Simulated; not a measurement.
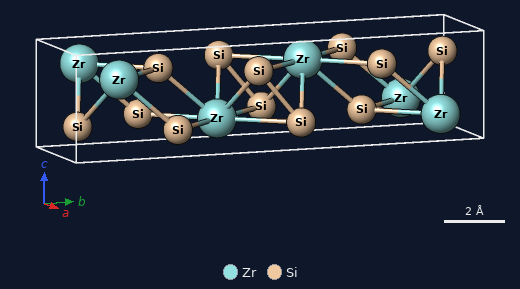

Fig. 1: The input geometry (ball-and-stick view of the cell 2 times as large as that of the calculation, set on its symmetry axes, seen slightly off an axis).

# Single-point calculation of ZrSi2

ZrSi2 (Cmcm, 6 atoms in the cell), computed with DFT r2SCAN, scalar-relativistic, plane waves, PAW, no spin polarisation.

The structure derives from an entry of the Crystallography Open Database. It belongs to a series of runs on one base structure; here: structure reported for this formula (Cmcm, No. 63).

Log:
```
basis.fft_grid_basis auto: the FFT boxes are laid along the combinations [[1, 1, 0], [0, 1, 0], [0, 0, 1]] of the cell's own vectors, 3.706, 7.597 and 3.672 Å long. The dense box has 30×60×27 points. Along the cell's own vectors, as sized, it would have 60×60×27, 2.00 times as many. Of the 8 symmetry operations that the crystal satisfies within crystal.symmetry.tolerance (time reversal apart; of a slab, those that keep its plane) the dense box along the cell's own vectors carries 8, and the one as laid loses 4 of those. basis.fft_grid_basis: typed keeps the cell's own vectors: state it where this run's energies or levels are differenced outside the engine with another run's, or held beside a run that keeps those vectors.
Engine: dft, aarch64-unknown-linux-gnu
Pseudopotentials: kind: paw
Pseudopotential: Zr, paw, valence charge 12, recommended cutoff 500 eV (meta_gga), Zr.paw
Pseudopotential: Si, paw, valence charge 4, recommended cutoff 500 eV (meta_gga), Si.paw
Functional definition: r2SCAN
  parameter k0 = 0.174
  parameter k1 = 0.065
  parameter a1 = 4.9479
  exchange = r2scan_x(k0 = k0, k1 = k1, a1 = a1)
  correlation = r2scan_c
Crystal: 6 atoms, lattice volume = 100.260 Å³
Basis set: ecut = 500 eV, 2557 PW (Γ), FFT grids on a1+a2, a2, a3, exchange–correlation on 120×240×108 points (64 copies of the dense FFT grid, shifted against one another)
Bands: 26, of which v1, the nominal top of the filled ones, is band 20 counted from 1 (19 counted from 0)
Symmetry: 8 space group operations
Space group: Cmcm (ITA 63), of the structure as read, at distance tolerance 4.6e-5 Å
k-points: 52 of 216
Non-local potential: Zr, projectors of the file, l = 0: 3, l = 1: 2, l = 2: 2, l = 3: 2
Non-local potential: Si, projectors of the file, l = 0: 2, l = 1: 2, l = 2: 2
PAW form: soft (Blöchl's): semilocal exchange-correlation on the pseudo side does not see the compensation charge
PAW frozen core: Zr, regenerated for the run's functional (the file was generated under x = pbe(κ = 0.804, μ = 0.2195149727645171), c = pbe(β = 0.06672455060314922))
PAW frozen core: Si, regenerated for the run's functional (the file was generated under x = pbe(κ = 0.804, μ = 0.2195149727645171), c = pbe(β = 0.06672455060314922))
PAW one-centre angular grid: Zr, 590 points (default); XC on 160 Gauss nodes
PAW one-centre angular grid: Si, 302 points (default); XC on 160 Gauss nodes
Initial density: superposition of atomic densities (neutral atoms: chi_scale 0, normalization atom), corrected by the library's trained network
Initial wavefunctions: pseudopotential atomic-orbital guess
Functional: x = r2scan, c = r2scan; τ floored in thin density (d = 2e-4 eV/Å³)
SCF iter   1: F=-10950.263695 eV  HF=-10950.138143 eV  |F-HF|=1.26e-1  |Δ(HF+E_count)|=         —  Δρ=5.52e-3  dr2=1.89e-2  dr2_τ=4.30e-2  ethr=1.77e-3  ⟨swp⟩=6.2  Hψ=7097  notcnv=0
preconditioner: auto → Kerker (q_TF=auto, 2.341 Å⁻¹)  [metal: Δε(μ)=0.055 eV  Ē_g=7.094 eV  σ=0.100 eV  W_gap=0.30  n_scr=18 (ndim 8)  ℏωp=18.2 eV  f_vac=0.000  D(μ)=1.54/eV (n_scr^D=2)]
SCF iter   2: F=-10950.272660 eV  HF=-10950.272669 eV  |F-HF|=8.72e-6  |Δ(HF+E_count)|=   1.35e-1  Δρ=3.82e-3  dr2=9.91e-3  dr2_τ=1.92e-4  ethr=4.73e-5  ⟨swp⟩=2.0  Hψ=3266  notcnv=0  defer=62
SCF iter   3: F=-10950.274110 eV  HF=-10950.274544 eV  |F-HF|=4.34e-4  |Δ(HF+E_count)|=   1.87e-3  Δρ=6.89e-4  dr2=9.73e-4  dr2_τ=2.92e-4  ethr=2.48e-5  ⟨swp⟩=2.0  Hψ=2441  notcnv=0  defer=62
SCF iter   4: F=-10950.274597 eV  HF=-10950.274652 eV  |F-HF|=5.50e-5  |Δ(HF+E_count)|=   1.08e-4  Δρ=2.69e-4  dr2=1.25e-4  dr2_τ=3.36e-6  ethr=2.43e-6  ⟨swp⟩=2.4  Hψ=2058  notcnv=0  defer=62
SCF iter   5: F=-10950.274655 eV  HF=-10950.274654 eV  |F-HF|=6.48e-7  |Δ(HF+E_count)|=   2.42e-6  Δρ=5.34e-5  dr2=2.57e-6  dr2_τ=7.79e-8  ethr=3.14e-7  ⟨swp⟩=2.1  Hψ=2065  notcnv=0  defer=62
SCF iter   6: F=-10950.274657 eV  HF=-10950.274657 eV  |F-HF|=4.02e-8  |Δ(HF+E_count)|=   2.61e-6  Δρ=1.16e-5  dr2=1.59e-7  dr2_τ=3.69e-9  ethr=6.43e-9  ⟨swp⟩=2.0  Hψ=1935  notcnv=0  defer=62
SCF iter   7: F=-10950.274657 eV  HF=-10950.274657 eV  |F-HF|=7.44e-10  |Δ(HF+E_count)|=   8.81e-8  Δρ=3.43e-6  dr2=1.25e-8  dr2_τ=8.72e-10  ethr=2.50e-10  ⟨swp⟩=8.5  Hψ=6084  notcnv=0
SCF 1 converged in 7 iterations: F = -10950.274657 eV  dr2 = 1.25e-8
  greatest PAW one-centre occupation: 0.989 electrons in one spin orbital (limit 2), on the Zr atom at site 1 (counted from 0), in its partial waves of l = 0
```

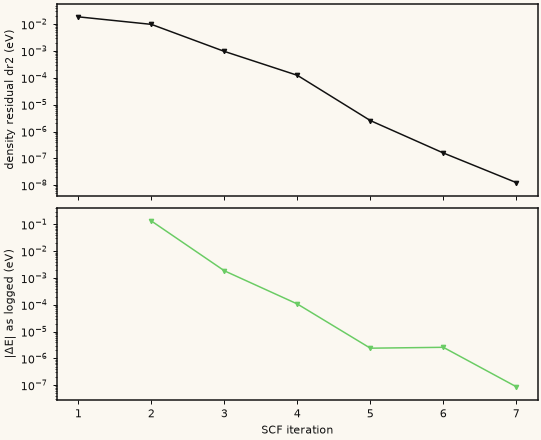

Fig. 2: Convergence of the self-consistent field: density residual dr2 and size of the energy change against the SCF iteration. The residual falls at every step.

```
SCF converged after 7 iterations
Free energy (F): -10950.274657 eV
Harris-Foulkes:  -10950.274657 eV  (|F-HF|=7.44e-10)
Internal energy: -10950.267183 eV  (E = F + TS)
E sigma→0 (E₀):  -10950.270920 eV
Entropy (-TS):   -0.007474 eV (-1.246 meV/atom)
Fermi energy:    12.786012 eV
--- Per-component energies (eV) ---
  E_band       = -148.331544
  E_kinetic    = 835.364670
  E_local      = -1518.693486  (includes V_loc(G=0)·N_el)
  E_nonlocal   = 256.781884
  E_hartree    = 522.865993
  E_xc         = -522.802714
  E_vxc        = -629.379458  (∫ρ·V_xc dr)
  E_paw        = -8019.419955  (= ΣΔE_a)
  E_vpaw       = -171.214096  (= ΣTr[D̂ρ^β])
  E_aug_tail   = 0.000038  (compensation charges beyond the density's cutoff)
  E_vtau       = 33.079721  (kinetic-family band-sum trace: ∫τ·v_τ [+ j·A + Jᵃ·Aᵃ] dr)
  E_ewald      = -2503.728399
  E_core_change = -0.635215  (= ΣΔE_core)
  E_smearing   = -0.007474  (= −TS)
  E_closure    = 0.000000  (closes the sum)
  Σ components = -10950.274657   (vs F -10950.274657, Δ=0.00e0)
--- Forces (eV/Å), atoms counted from 1 ---
  atom   1  Zr     0.00000000    -0.04674773    -0.00000000
  atom   2  Zr     0.00000000     0.04674773     0.00000000
  atom   3  Si     0.00000000    -0.01619049     0.00000000
  atom   4  Si     0.00000000     0.01619049    -0.00000000
  atom   5  Si     0.00000000    -0.06188771    -0.00000000
  atom   6  Si     0.00000000     0.06188771     0.00000000
  max |Σ_I F_I| component: 0.00e0 eV/Å
--- Stress (GPa, compression-positive) ---
        0.052517       0.000000       0.000000
        0.000000       1.034049       0.000000
        0.000000       0.000000      -0.450421
  P = ⅓ Tr σ = 0.2120 GPa (2.120 kbar)
--- Band table (eV; the first three rows and the last of 52) ---
  k-point 0: bands = ["-37.7847", "-37.7711", "-15.3437", "-15.1840", "-15.1667", "-15.1594", "-15.1297", "-15.0893", "-0.1312", "1.6556", "4.4654", "8.9945", "9.4437", "9.6625", "9.7335", "10.0451", "10.1478", "10.1906", "10.2825", "12.7380", "13.9063", "14.2259", "14.3234", "14.4465", "14.9595", "15.1567"]
  k-point 1: bands = ["-37.7811", "-37.7693", "-15.3293", "-15.1991", "-15.1774", "-15.1560", "-15.1493", "-15.1381", "0.2190", "1.9053", "4.8061", "7.3191", "7.7642", "9.8384", "9.9279", "10.0570", "10.3273", "10.4755", "11.3665", "12.7105", "13.2313", "13.6046", "13.7579", "14.8871", "15.3409", "15.7440"]
  k-point 2: bands = ["-37.7732", "-37.7664", "-15.3119", "-15.2860", "-15.2154", "-15.1718", "-15.1629", "-15.1506", "1.2269", "2.6517", "4.6938", "5.5336", "6.3317", "9.2504", "10.0450", "10.2414", "10.6219", "10.6271", "11.9438", "12.4398", "12.6977", "13.2731", "14.7125", "14.8312", "14.9288", "15.1889"]
  k-point 51: bands = ["-37.7671", "-37.7671", "-15.3372", "-15.3372", "-15.1965", "-15.1965", "-15.1517", "-15.1517", "3.0861", "3.0861", "3.3980", "3.3980", "8.7485", "8.7485", "9.5841", "9.5841", "10.3514", "10.3514", "11.7529", "11.7529", "12.8220", "12.8220", "15.2040", "15.2040", "15.8424", "15.8424"]
```

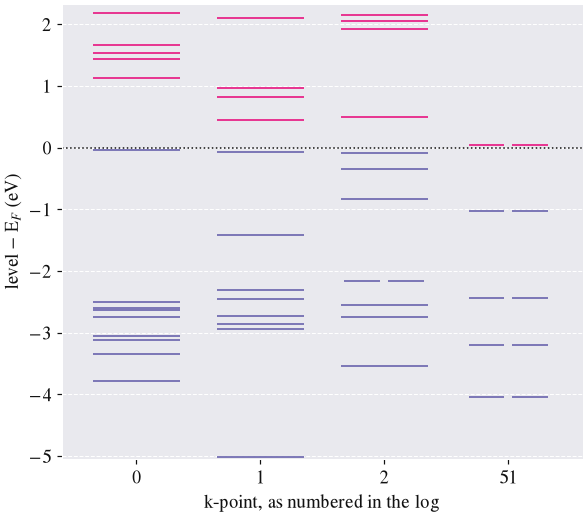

Fig. 3: Kohn–Sham levels near the Fermi level (dotted) at the few k-points that the log prints; levels within 0.02 eV of each other stand side by side. The system is metallic on the full mesh.

This output came from the following input.

Input:
```yaml
crystal:
  lattice:
    - [1.853, -7.3675, 0.0]
    - [1.853, 7.3675, 0.0]
    - [0.0, 0.0, 3.672]
  atoms:
    - { symbol: Zr, position: [0.8946, 0.1054, 0.75] }
    - { symbol: Zr, position: [0.1054, 0.8946, 0.25] }
    - { symbol: Si, position: [0.5522, 0.4478, 0.75] }
    - { symbol: Si, position: [0.4478, 0.5522, 0.25] }
    - { symbol: Si, position: [0.2496, 0.7504, 0.75] }
    - { symbol: Si, position: [0.7504, 0.2496, 0.25] }
basis:
  ecutwfc: 500
kpoints:
  mp_grid: { grid: [6, 6, 6] }
hamiltonian:
  xc: r2scan
scf:
  occupations: { method: gaussian, width: 0.1 }
  lower_state_search: "off"
output:
  forces: true
  stress: true
  eigenvalues: true
```

Run as:
```bash
dft run input.yaml --threads 1 --pin off --max-ram 3072MiB --backend cpu --events-out ev --progress --plain --runs-dir out
```

Key numbers:

```json
{"quantity": "outcome", "value": "converged"}
{"quantity": "space group (tolerance 0.01 Å)", "value": "Cmcm (63)"}
{"quantity": "electrons treated", "value": "40"}
{"quantity": "free energy", "value": "−10950.2747 eV"}
{"quantity": "Fermi energy", "value": "12.786 eV"}
{"quantity": "gap on the k-point mesh", "value": "none (metallic)"}
{"quantity": "pressure", "value": "0.21 GPa"}
{"quantity": "largest force (length of the vector)", "value": "0.062 eV/Å"}
{"quantity": "hardware", "value": "1 thread of Arm Neoverse V1, 24 GiB of memory available, shared host"}
{"quantity": "wall time", "value": "25 s"}
{"quantity": "peak memory", "value": "0.62 GiB"}
```
